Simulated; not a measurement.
# Refractive index and extinction of GaN

GaN, hexagonal, space group P6₃mc (No. 186); a = 3.180 Å and c = 5.166 Å. The response was computed with PBE, from independent transitions between the bands, on a mesh of 12 × 12 × 6 k-points, with Gaussian lines of 0.17 eV full width. The curves follow from the dielectric function for the field across the optic axis.

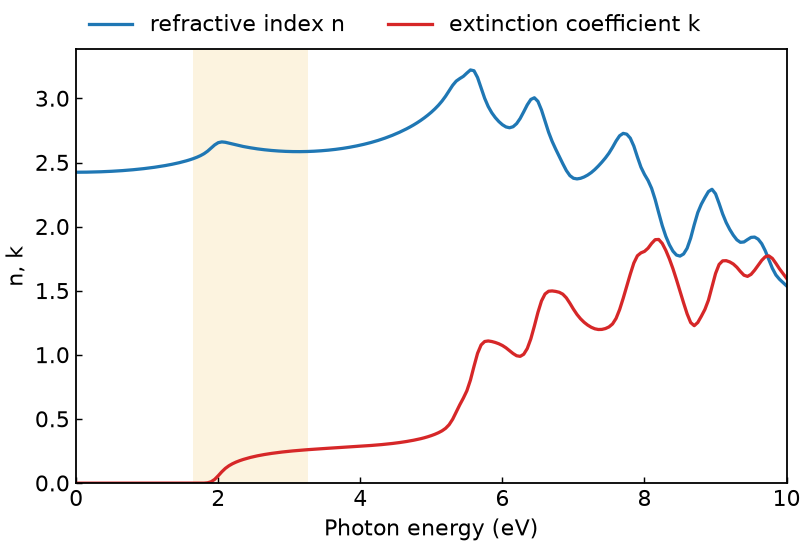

Far below the gap n is 2.42, and at 1 eV it has grown to 2.46. The smallest vertical gap on the mesh is 1.96 eV. Visible light is shaded.

Weak waves in the curves can still stem from the k-mesh. Excitons are missing, so measured absorption is stronger near its onset. Local fields are left out too. Since PBE tends to underestimate gaps, a measured spectrum probably starts at higher energy, and what the run absorbs below the true gap is an error of the functional.

The run (SCF and optical response, PBE, GaN, 4 atoms, k-mesh 8×8×5, cutoff 420 eV, dense mesh 12×12×6) took 35 s on 4 threads of Arm Neoverse V2, shared host.
